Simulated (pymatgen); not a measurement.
# Li₂Co₂S₃O₁₂ in two crystal structures

Li₂Co₂S₃O₁₂ is shown here in two structures: monoclinic C2/c with a = 13.092 Å, b = 8.635 Å, c = 8.807 Å and β = 115.9°, and orthorhombic Pbcn with a = 12.236 Å, b = 8.660 Å and c = 8.837 Å; both cells were computed by DFT. Both are simulations from the crystal structure: Cu Kα radiation (1.5418 Å), from 2° to 30°, kinematic theory, B factors of 0.8 to 1.7 Å². Lines under 2 % of the strongest are left out.

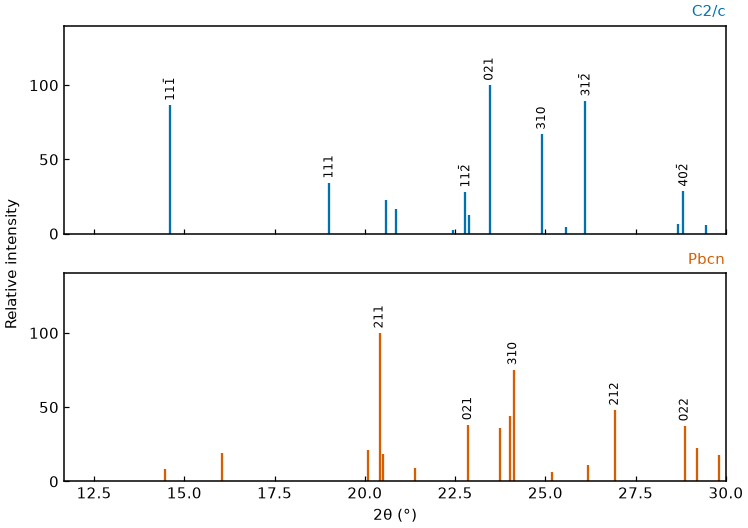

A line at 19.02° (34 %) points to C2/c: Pbcn has none within 0.6° of it. A line at 24.12° (75 %) points to Pbcn: C2/c has none within 0.6° of it. The C2/c form takes 11.8 Å³ an atom, the Pbcn form 12.3 Å³. The simulation doesn't tell which of the two is stable.

Run times and hardware (pymatgen, X-ray powder pattern, Li2Co2S3O12): 2 runs, 1.3 s each, on 1 thread of Arm Neoverse V2, shared host.
